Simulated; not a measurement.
# Ti: other elements on the same sites, part 3 of 3

Aim: put other elements on the sites of Ti (Ti → Ir; Ti → Zr), relax each crystal within the symmetry of the start, and see how size, gap and stability follow.

DFT r2SCAN, scalar-relativistic, plane waves, PAW. Earlier steps stand in the parts before.

**7. Quick check of gap, pressure and forces (Zr)**

input.yaml reads:

```yaml
crystal:
  lattice:
    - [3.1247309402, 0.0, 0.0]
    - [-1.5623654701, 2.7060963742, 0.0]
    - [0.0, 0.0, 4.9345563401]
  atoms:
    - { symbol: Zr, position: [0.3333333333, 0.6666666667, 0.25] }
    - { symbol: Zr, position: [0.6666666667, 0.3333333333, 0.75] }
basis:
  ecutwfc: 500
kpoints:
  mp_grid: { grid: [6, 6, 4] }
hamiltonian:
  xc: r2scan
scf:
  occupations: { method: gaussian, width: 0.1 }
output:
  forces: true
  stress: true
  eigenvalues: true
```

Command:

```sh
> dft run input.yaml --threads 1 --pin off --max-ram 2560MiB --backend cpu --events-out ev --progress --plain --runs-dir out
```

The program printed, shortened:

```text
Warning: RAYON_NUM_THREADS=1 ignored (pool sized by the plan → 1); use --threads N
[...]
Pseudopotentials: kind: paw
Pseudopotential: Zr, paw, valence charge 12, recommended cutoff 500 eV (meta_gga), Zr.paw
Functional definition: r2SCAN
[...]
Crystal: 2 atoms, lattice volume = 41.726 Å³
Basis set: ecut = 500 eV, 1085 PW (Γ), exchange–correlation on 96×96×144 points (64 copies of the dense FFT grid, shifted against one another)
[...]
  atom   2  Zr     0.00000000     0.00000000     0.00000000
[...]
--- Stress (GPa, compression-positive) ---
       13.011752      -0.000000       0.000000
        0.000000      13.011752       0.000000
        0.000000       0.000000      14.100180
  P = ⅓ Tr σ = 13.3746 GPa (133.746 kbar)
--- Band table (eV; the first three rows and the last of 21) ---
  k-point 0: bands = ["-34.4280", "-34.1589", "-12.5424", "-11.2482", "-11.2482", "-11.0401", "-11.0401", "-11.0307", "9.7864", "12.3867", "16.8781", "16.8781", "17.1705", "17.5736", "17.7724", "17.7724"]
[...]
```

Run time: 4.3 s. Hardware: 1 thread of Intel Xeon at 2.50GHz (Skylake/Cascade Lake), shared host; peak memory 0.39 GiB.

From the probe: pressure 13.4 GPa, largest force 0.00 eV/Å, gap on this mesh none (metal). With stress or forces this large, a rough relaxation on a coarse mesh goes ahead of the careful one.

**8. A loose first relaxation (Zr)**

Edit input.yaml of step 7 so:

```diff
@@ -20 +20,6 @@
   eigenvalues: true
+relax:
+  adjacent_minimum: "off"
+  f_tol: 0.05
+  max_steps: 60
+  cell: { stress_tol: 0.5 }
```

Command:

```sh
> dft run input.yaml --threads 1 --pin off --max-ram 2560MiB --backend cpu --events-out ev --progress --plain --runs-dir out
```

The program printed:

```text
Warning: RAYON_NUM_THREADS=1 ignored (pool sized by the plan → 1); use --threads N
[... 9 set-up lines as earlier in the session ...]
Crystal: 2 atoms, lattice volume = 41.726 Å³
Basis set: ecut = 500 eV, 1085 PW (Γ), exchange–correlation on 96×96×144 points (64 copies of the dense FFT grid, shifted against one another)
Bands: 16, of which v1, the nominal top of the filled ones, is band 12 counted from 1 (11 counted from 0)
[... 1 set-up line as earlier in the session ...]
Space group: P63/mmc (ITA 194), of the structure as read, at distance tolerance 3.5e-5 Å
k-points: 21 of 144
Non-local potential: Zr, projectors of the file, l = 0: 3, l = 1: 2, l = 2: 2, l = 3: 2
[... 1 set-up line as earlier in the session ...]
PAW frozen core: Zr, regenerated for the run's functional (the file was generated under x = pbe(κ = 0.804, μ = 0.2195149727645171), c = pbe(β = 0.06672455060314922))
PAW one-centre angular grid: Zr, 590 points (default); XC on 160 Gauss nodes
[... 3 set-up lines as earlier in the session ...]
SCF iter   1: F=—  HF=-8389.740825 eV  |F-HF|=—  |Δ(HF+E_count)|=         —  Δρ=7.60e-3  dr2=1.57e-2  dr2_τ=1.59e-2  ethr=1.77e-3  ⟨swp⟩=4.9  Hψ=1443  notcnv=0
preconditioner: auto → none  [metal: Δε(μ)=0.035 eV  Ē_g=3.696 eV  σ=0.100 eV  W_gap=0.19  n_scr=8 (ndim 8)  ℏωp=16.3 eV  f_vac=0.000  D(μ)=2.61/eV (n_scr^D=22)  sad-step TF]
SCF iter   2: F=—  HF=-8389.833980 eV  |F-HF|=—  |Δ(HF+E_count)|=   9.32e-2  Δρ=5.09e-3  dr2=6.83e-3  dr2_τ=4.26e-4  ethr=6.55e-5  ⟨swp⟩=2.0  Hψ=836  notcnv=0  defer=4
SCF iter   3: F=—  HF=-8389.836895 eV  |F-HF|=—  |Δ(HF+E_count)|=   2.92e-3  Δρ=6.66e-4  dr2=1.62e-4  dr2_τ=3.81e-5  ethr=2.85e-5  ⟨swp⟩=2.0  Hψ=541  notcnv=0  defer=4
SCF iter   4: F=—  HF=-8389.837073 eV  |F-HF|=—  |Δ(HF+E_count)|=   1.78e-4  Δρ=2.30e-4  dr2=1.41e-5  dr2_τ=8.18e-7  ethr=6.77e-7  ⟨swp⟩=2.8  Hψ=564  notcnv=0  defer=4
SCF iter   5: F=—  HF=-8389.837092 eV  |F-HF|=—  |Δ(HF+E_count)|=   1.82e-5  Δρ=4.54e-5  dr2=5.35e-7  dr2_τ=2.56e-8  ethr=5.89e-8  ⟨swp⟩=3.0  Hψ=590  notcnv=0  defer=4
SCF iter   6: F=-8389.837092 eV  HF=-8389.837092 eV  |F-HF|=9.28e-9  |Δ(HF+E_count)|=   3.62e-7  Δρ=7.99e-6  dr2=1.54e-8  dr2_τ=1.63e-9  ethr=4.17e-10  ⟨swp⟩=5.9  Hψ=1544  notcnv=0
SCF 1 converged in 6 iterations: F = -8389.837092 eV  dr2 = 1.54e-8
relax step   1: F+E_penalty+E_count = -8389.83709189 eV  Δ(F+E_penalty+E_count) = +0.000e0 eV  max|allowed force component| = 4.510e-17 eV/Å  Δτ_max = 0.0000 Å  P = +13.375 GPa  Ω = 41.726 Å³  (6 SCF iters, dr2 threshold 1.00e-7 eV, accepted)
Crystal: 2 atoms, lattice volume = 47.841 Å³
Basis set: ecut = 500 eV, 1201 PW (Γ), exchange–correlation on 96×96×144 points (64 copies of the dense FFT grid, shifted against one another)
[... 2 set-up lines as earlier in the session ...]
iter 1 solved again at ethr=2.37e-5 eV; its pass at ethr=3.10e-3 eV (dr2=5.69e-3 eV) is discarded
SCF iter   1: F=—  HF=-8389.412311 eV  |F-HF|=—  |Δ(HF+E_count)|=         —  Δρ=4.94e-3  dr2=6.10e-3  dr2_τ=3.32e-1  ethr=2.37e-5  ⟨swp⟩=2.0  Hψ=2197  notcnv=0
preconditioner: auto → none  [insulator: Δε(μ)=0.123 eV  Ē_g=3.264 eV  σ=0.100 eV  W_gap=0.50  n_scr=10 (ndim 8)  ℏωp=15.2 eV  f_vac=0.000  D(μ)=2.41/eV (n_scr^D=22)  ε∞_Penn≈22.6]
SCF iter   2: F=—  HF=-8390.025081 eV  |F-HF|=—  |Δ(HF+E_count)|=   6.13e-1  Δρ=1.97e-3  dr2=1.22e-3  dr2_τ=5.29e-4  ethr=2.37e-5  ⟨swp⟩=2.0  Hψ=672  notcnv=0
SCF iter   3: F=—  HF=-8390.025369 eV  |F-HF|=—  |Δ(HF+E_count)|=   2.88e-4  Δρ=1.20e-3  dr2=3.54e-4  dr2_τ=2.54e-5  ethr=5.08e-6  ⟨swp⟩=2.0  Hψ=588  notcnv=0
SCF iter   4: F=—  HF=-8390.025847 eV  |F-HF|=—  |Δ(HF+E_count)|=   4.77e-4  Δρ=2.09e-4  dr2=1.32e-5  dr2_τ=1.61e-6  ethr=1.47e-6  ⟨swp⟩=2.0  Hψ=588  notcnv=0
SCF iter   5: F=—  HF=-8390.025848 eV  |F-HF|=—  |Δ(HF+E_count)|=   1.42e-6  Δρ=1.07e-4  dr2=3.18e-6  dr2_τ=5.08e-7  ethr=5.49e-8  ⟨swp⟩=2.4  Hψ=494  notcnv=0
SCF iter   6: F=-8390.025849 eV  HF=-8390.025849 eV  |F-HF|=2.17e-8  |Δ(HF+E_count)|=   9.31e-7  Δρ=2.34e-5  dr2=1.57e-7  dr2_τ=2.38e-8  ethr=8.33e-10  ⟨swp⟩=2.5  Hψ=1278  notcnv=0
SCF 2 converged in 6 iterations: F = -8390.025849 eV  dr2 = 1.57e-7
relax step   2: F+E_penalty+E_count = -8390.02584927 eV  Δ(F+E_penalty+E_count) = -1.888e-1 eV  max|allowed force component| = 1.110e-16 eV/Å  Δτ_max = 0.0000 Å  P = -1.882 GPa  Ω = 47.841 Å³  energy of the carried Pulay correction = -3.630e-3 eV  (6 SCF iters, dr2 threshold 2.00e-7 eV, accepted)
Crystal: 2 atoms, lattice volume = 46.993 Å³
Basis set: ecut = 500 eV, 1177 PW (Γ), exchange–correlation on 96×96×144 points (64 copies of the dense FFT grid, shifted against one another)
iter 1 solved again at ethr=4.19e-7 eV; its pass at ethr=3.10e-3 eV (dr2=1.01e-4 eV) is discarded
SCF iter   1: F=—  HF=-8390.019956 eV  |F-HF|=—  |Δ(HF+E_count)|=         —  Δρ=5.96e-4  dr2=1.01e-4  dr2_τ=5.44e-3  ethr=4.19e-7  ⟨swp⟩=2.8  Hψ=2347  notcnv=0
preconditioner: auto → Kerker (q_TF=auto, 2.439 Å⁻¹)  [metal: Δε(μ)=0.050 eV  Ē_g=3.359 eV  σ=0.100 eV  W_gap=0.27  n_scr=10 (ndim 8)  ℏωp=15.3 eV  f_vac=0.000  D(μ)=2.01/eV (n_scr^D=22)]
SCF iter   2: F=—  HF=-8390.032478 eV  |F-HF|=—  |Δ(HF+E_count)|=   1.25e-2  Δρ=2.87e-4  dr2=1.81e-5  dr2_τ=6.51e-6  ethr=4.19e-7  ⟨swp⟩=2.3  Hψ=640  notcnv=0
SCF iter   3: F=—  HF=-8390.032500 eV  |F-HF|=—  |Δ(HF+E_count)|=   2.23e-5  Δρ=1.84e-4  dr2=7.68e-6  dr2_τ=4.77e-7  ethr=7.54e-8  ⟨swp⟩=2.6  Hψ=561  notcnv=0
SCF iter   4: F=-8390.032510 eV  HF=-8390.032510 eV  |F-HF|=1.03e-7  |Δ(HF+E_count)|=   9.16e-6  Δρ=2.17e-5  dr2=1.68e-7  dr2_τ=6.63e-9  ethr=8.33e-10  ⟨swp⟩=3.2  Hψ=1534  notcnv=0
SCF 3 converged in 4 iterations: F = -8390.032510 eV  dr2 = 1.68e-7
relax step   3: F+E_penalty+E_count = -8390.03250975 eV  Δ(F+E_penalty+E_count) = -6.660e-3 eV  max|allowed force component| = 1.237e-16 eV/Å  Δτ_max = 0.0000 Å  P = -0.256 GPa  Ω = 46.993 Å³  energy of the carried Pulay correction = -3.159e-3 eV  (4 SCF iters, dr2 threshold 2.00e-7 eV, accepted)
Basis set: ecut = 500 eV, 1177 PW (Γ), exchange–correlation on 96×96×160 points (64 copies of the dense FFT grid, shifted against one another)
[... 1 set-up line as earlier in the session ...]
iter 1 solved again at ethr=2.35e-8 eV; its pass at ethr=3.10e-3 eV (dr2=5.65e-6 eV) is discarded
SCF iter   1: F=—  HF=-8390.036114 eV  |F-HF|=—  |Δ(HF+E_count)|=         —  Δρ=4.08e-4  dr2=8.46e-6  dr2_τ=8.05e-5  ethr=2.35e-8  ⟨swp⟩=3.0  Hψ=2563  notcnv=0
preconditioner: auto → Kerker (q_TF=auto, 2.439 Å⁻¹)  [metal: Δε(μ)=0.053 eV  Ē_g=3.358 eV  σ=0.100 eV  W_gap=0.28  n_scr=10 (ndim 8)  ℏωp=15.3 eV  f_vac=0.000  D(μ)=2.05/eV (n_scr^D=22)]
SCF iter   2: F=—  HF=-8390.036135 eV  |F-HF|=—  |Δ(HF+E_count)|=   2.10e-5  Δρ=2.18e-4  dr2=2.46e-6  dr2_τ=3.98e-6  ethr=2.35e-8  ⟨swp⟩=2.8  Hψ=574  notcnv=0
SCF iter   3: F=—  HF=-8390.036143 eV  |F-HF|=—  |Δ(HF+E_count)|=   8.02e-6  Δρ=8.56e-6  dr2=2.04e-8  dr2_τ=9.95e-9  ethr=1.03e-8  ⟨swp⟩=3.0  Hψ=615  notcnv=0
SCF iter   4: F=-8390.036143 eV  HF=-8390.036143 eV  |F-HF|=1.14e-9  |Δ(HF+E_count)|=   1.75e-8  Δρ=1.68e-6  dr2=9.09e-10  dr2_τ=1.89e-10  ethr=8.33e-12  ⟨swp⟩=4.4  Hψ=1195  notcnv=0
SCF 4 converged in 4 iterations: F = -8390.036143 eV  dr2 = 9.09e-10
relax step   4: F+E_penalty+E_count = -8390.03614275 eV  Δ(F+E_penalty+E_count) = -3.633e-3 eV  max|allowed force component| = 1.156e-16 eV/Å  Δτ_max = 0.0000 Å  P = -0.232 GPa  Ω = 46.993 Å³  stress off target by 3.87e-1 GPa  SCF on the basis re-selected at this cell (its energy is not comparable with the rows above)  (4 SCF iters)
basis re-selected at this cell: Δ(F+E_penalty+E_count) = -3.633e-3 eV, ΔP = +0.024 GPa vs the last step (what re-selecting the basis moved, of the pressure what is left beyond the Pulay correction that the steps carried, after the strain that the cell walked since its last selection, with what the two solves' SCF thresholds leave and, on support functions, any second-order correction that the steps lacked; it is no measure of the basis error at this ecutwfc). The dense FFT grid was sized anew with the basis: this SCF ran on 24×24×40 points, the steps before it on 24×24×36, so part of this shift can come from that change (see relax.cell in the input reference). This SCF's stress stands 3.87e-1 GPa from its target on what of the cell is left free (relax.cell.stress_tol is 5.00e-1 GPa) and its largest allowed force component is 1.16e-16 eV/Å (relax.f_tol is 5.00e-2 eV/Å): within both
SCF converged after 4 iterations
Free energy (F): -8390.036143 eV
Harris-Foulkes:  -8390.036143 eV  (|F-HF|=1.14e-9)
Internal energy: -8390.025881 eV  (E = F + TS)
E sigma→0 (E₀):  -8390.031012 eV
Entropy (-TS):   -0.010262 eV (-5.131 meV/atom)
Fermi energy:    13.979605 eV
--- Per-component energies (eV) ---
  E_band       = -216.314622
  E_kinetic    = 663.083104
  E_local      = -1258.030003  (includes V_loc(G=0)·N_el)
  E_nonlocal   = 159.978262
  E_hartree    = 388.180918
  E_xc         = -310.173381
  E_vxc        = -420.402884  (∫ρ·V_xc dr)
  E_paw        = -5942.054668  (= ΣΔE_a)
  E_vpaw       = -162.110049  (= ΣTr[D̂ρ^β])
  E_aug_tail   = 0.000017  (compensation charges beyond the density's cutoff)
  E_vtau       = 24.804774  (kinetic-family band-sum trace: ∫τ·v_τ [+ j·A + Jᵃ·Aᵃ] dr)
  E_ewald      = -2090.680647
  E_core_change = -0.329483  (= ΣΔE_core)
  E_smearing   = -0.010262  (= −TS)
  E_closure    = -0.000000  (closes the sum)
  Σ components = -8390.036143   (vs F -8390.036143, Δ=0.00e0)
--- Forces (eV/Å), atoms counted from 1 ---
  atom   1  Zr     0.00000000     0.00000000     0.00000000
  atom   2  Zr     0.00000000    -0.00000000     0.00000000
  max |Σ_I F_I| component: 4.63e-18 eV/Å
--- Stress (GPa, compression-positive) ---
       -0.386869       0.000000       0.000000
        0.000000      -0.386869       0.000000
        0.000000       0.000000       0.078815
  P = ⅓ Tr σ = -0.2316 GPa (-2.316 kbar)
--- Band table (eV; the first three rows and the last of 21) ---
  k-point 0: bands = ["-36.6560", "-36.4938", "-14.5082", "-13.6069", "-13.6069", "-13.4750", "-13.4643", "-13.4643", "7.9208", "10.7298", "14.8771", "14.8771", "14.9236", "15.0484", "15.6182", "15.6182"]
  k-point 1: bands = ["-36.6326", "-36.5179", "-14.3656", "-13.6358", "-13.5862", "-13.5862", "-13.4854", "-13.4854", "8.4484", "10.6213", "14.2024", "14.6302", "14.7094", "14.7094", "15.2674", "15.2674"]
  k-point 2: bands = ["-36.5756", "-36.5756", "-14.0097", "-14.0097", "-13.5360", "-13.5360", "-13.5360", "-13.5360", "9.7140", "9.7140", "13.9316", "13.9316", "14.7925", "14.7925", "14.7925", "14.7925"]
  k-point 20: bands = ["-36.4767", "-36.4767", "-14.2670", "-14.2670", "-14.0158", "-14.0158", "-13.6322", "-13.6322", "12.4671", "12.4671", "12.5362", "12.5362", "13.7689", "13.7689", "16.1516", "16.1516"]
--- Relaxed structure (3 steps of the walk, 3 accepted, 1 SCFs on fresh bases) ---
  F+E_penalty+E_count = -8390.03614275 eV   max|allowed force component| = 1.156e-16 eV/Å   (the final SCF, on the basis selected at the relaxed cell)
  cell:  # Å, volume = 46.9931 Å³
    - [3.243726817272935, 1.8311412588855462e-35, 0.0]
    - [-1.6218634086364676, 2.8091498266952057, 0.0]
    - [0.0, 0.0, 5.157216707512789]
  atoms:
    - { symbol: Zr, position: [0.3333333333333333, 0.6666666666666666, 0.25] }
    - { symbol: Zr, position: [0.6666666666666666, 0.3333333333333333, 0.75] }
```

Wall time 19 s (1 thread of Intel Xeon at 2.50GHz (Skylake/Cascade Lake), shared host); peak memory 0.43 GiB.

Relaxation path:

| step | E - E(step 1) (eV/cell) | largest force component (eV/Å) | pressure (GPa) | volume (Å³) |
| --- | --- | --- | --- | --- |
| 1 | 0.0000 | 0.0000 | 13.37 | 41.73 |
| 2 | -0.1888 | 0.0000 | -1.88 | 47.84 |
| 3 | -0.1954 | 0.0000 | -0.26 | 46.99 |
| 4 | -0.1991 | 0.0000 | -0.23 | 46.99 |

Step 1 is the start. Step 4 repeats the geometry before it on a plane-wave basis chosen anew for that cell, so its energy need not be comparable with the rows above.

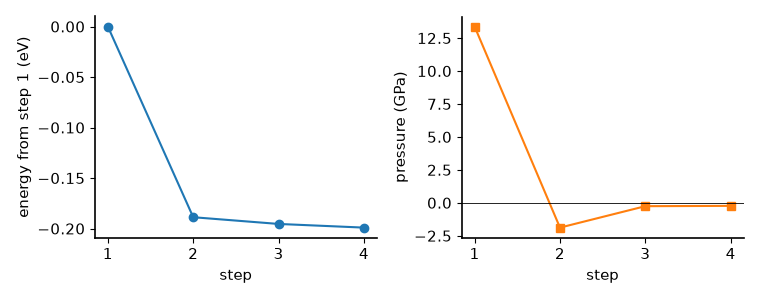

Energy and pressure along the relaxation.

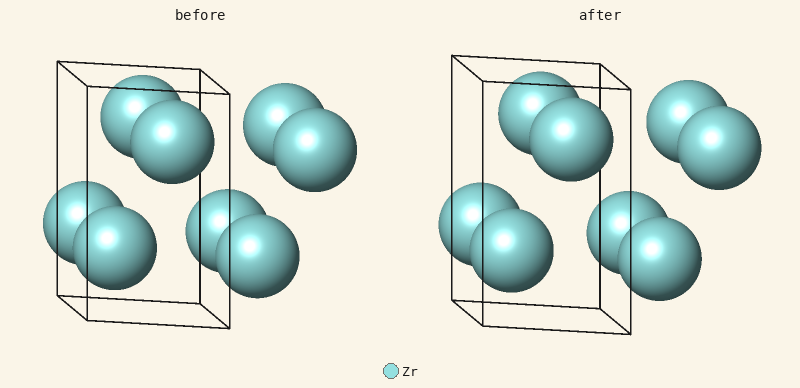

Before and after, at one scale.

|  | before | after | change |
| --- | --- | --- | --- |
| a (Å) | 3.125 | 3.244 | +3.8 % |
| b (Å) | 3.125 | 3.244 | +3.8 % |
| c (Å) | 4.935 | 5.157 | +4.5 % |
| volume (Å³/atom) | 20.86 | 23.50 | +12.6 % |
| shortest distance (Å) | 3.056 | 3.187 | +4.3 % |
| space group (0.01 Å) | P6_3/mmc | P6_3/mmc | same |

The run keeps the 24 symmetry operations of the start, so it could not have lowered the symmetry.

**9. Full relaxation (Zr)**

input.yaml reads:

```yaml
crystal:
  lattice:
    - [3.2437268173, 0.0, 0.0]
    - [-1.6218634086, 2.8091498267, 0.0]
    - [0.0, 0.0, 5.1572167075]
  atoms:
    - { symbol: Zr, position: [0.3333333333, 0.6666666667, 0.25] }
    - { symbol: Zr, position: [0.6666666667, 0.3333333333, 0.75] }
basis:
  ecutwfc: 500
kpoints:
  mp_grid: { grid: [12, 12, 8] }
hamiltonian:
  xc: r2scan
scf:
  occupations: { method: gaussian, width: 0.1 }
output:
  forces: true
  stress: true
  eigenvalues: true
relax:
  adjacent_minimum: "off"
  f_tol: 0.01
  max_steps: 60
  cell: { stress_tol: 0.1 }
```

Command:

```sh
> dft run input.yaml --threads 1 --pin off --max-ram 2560MiB --backend cpu --events-out ev --progress --plain --runs-dir out
```

The program printed, shortened:

```text
Warning: RAYON_NUM_THREADS=1 ignored (pool sized by the plan → 1); use --threads N
[...]
[... 3 set-up lines as earlier in the session ...]
[...]
Crystal: 2 atoms, lattice volume = 46.993 Å³
Basis set: ecut = 500 eV, 1177 PW (Γ), exchange–correlation on 96×96×160 points (64 copies of the dense FFT grid, shifted against one another)
[...]
  F+E_penalty+E_count = -8390.04843315 eV   max|allowed force component| = 4.163e-17 eV/Å   (the final SCF, on the basis selected at the relaxed cell)
  cell:  # Å, volume = 46.9931 Å³
    - [3.2437268172892355, -2.8867420809446442e-11, 0.0]
    - [-1.6218634086196178, 2.809149826723756, 0.0]
    - [0.0, 0.0, 5.1572167075]
  atoms:
    - { symbol: Zr, position: [0.3333333333333333, 0.6666666666666666, 0.24999999999999994] }
    - { symbol: Zr, position: [0.6666666666666665, 0.3333333333333333, 0.7499999999999999] }
```

It took 34 s on 1 thread of Intel Xeon at 2.50GHz (Skylake/Cascade Lake), shared host; peak memory 0.5 GiB.

Relaxation path:

| step | energy from step 1 (eV/cell) | largest force component (eV/Å) | pressure (GPa) | volume (Å³) |
| --- | --- | --- | --- | --- |
| 1 | 0.0000 | 0.0000 | 0.05 | 46.99 |
| 2 | 0.0000 | 0.0000 | 0.05 | 46.99 |

Step 1 is the start. Step 2 repeats the geometry before it on a plane-wave basis chosen anew for that cell, so its energy need not be comparable with the rows above.

|  | before | after | change |
| --- | --- | --- | --- |
| a (Å) | 3.244 | 3.244 | 0.0 % |
| b (Å) | 3.244 | 3.244 | 0.0 % |
| c (Å) | 5.157 | 5.157 | 0.0 % |
| volume (Å³/atom) | 23.50 | 23.50 | 0.0 % |
| shortest distance (Å) | 3.187 | 3.187 | 0.0 % |
| space group (0.01 Å) | P6_3/mmc | P6_3/mmc | same |

Forces and stress were held to the start's 24 operations: a distortion of lower symmetry was not tested.

**10. Side by side**

```
   swap  formula  volume (Å³/atom)  a (Å)  b (Å)  c (Å)  gap (eV)     space group
   none       Ti             17.30  2.936  2.936  4.636     metal  P6_3/mmc (194)
Ti → Ir       Ir             14.26  2.729  2.729  4.422     metal  P6_3/mmc (194)
Ti → Zr       Zr             23.50  3.244  3.244  5.157     metal  P6_3/mmc (194)
```

Lengths are those of the computed cell.

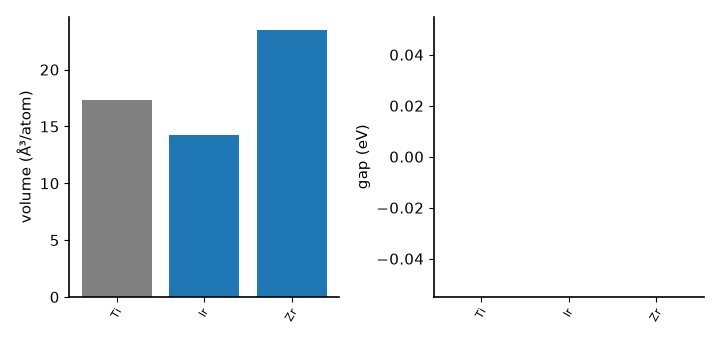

Volume, gap of each crystal; the start is grey.

**11. Summary of results**

This closing draws on all 3 parts.

```
    quantity                            value
Ti → Ir (Ir)  14.26 Å³/atom, gap none (metal)
Ti → Zr (Zr)  23.50 Å³/atom, gap none (metal)
```

**Reading.** The volume per atom runs from -17.6 % (Ir) to +35.8 % (Zr) against the relaxed parent. All of them are metals at this level. Spin-orbit coupling is left out for Ir.
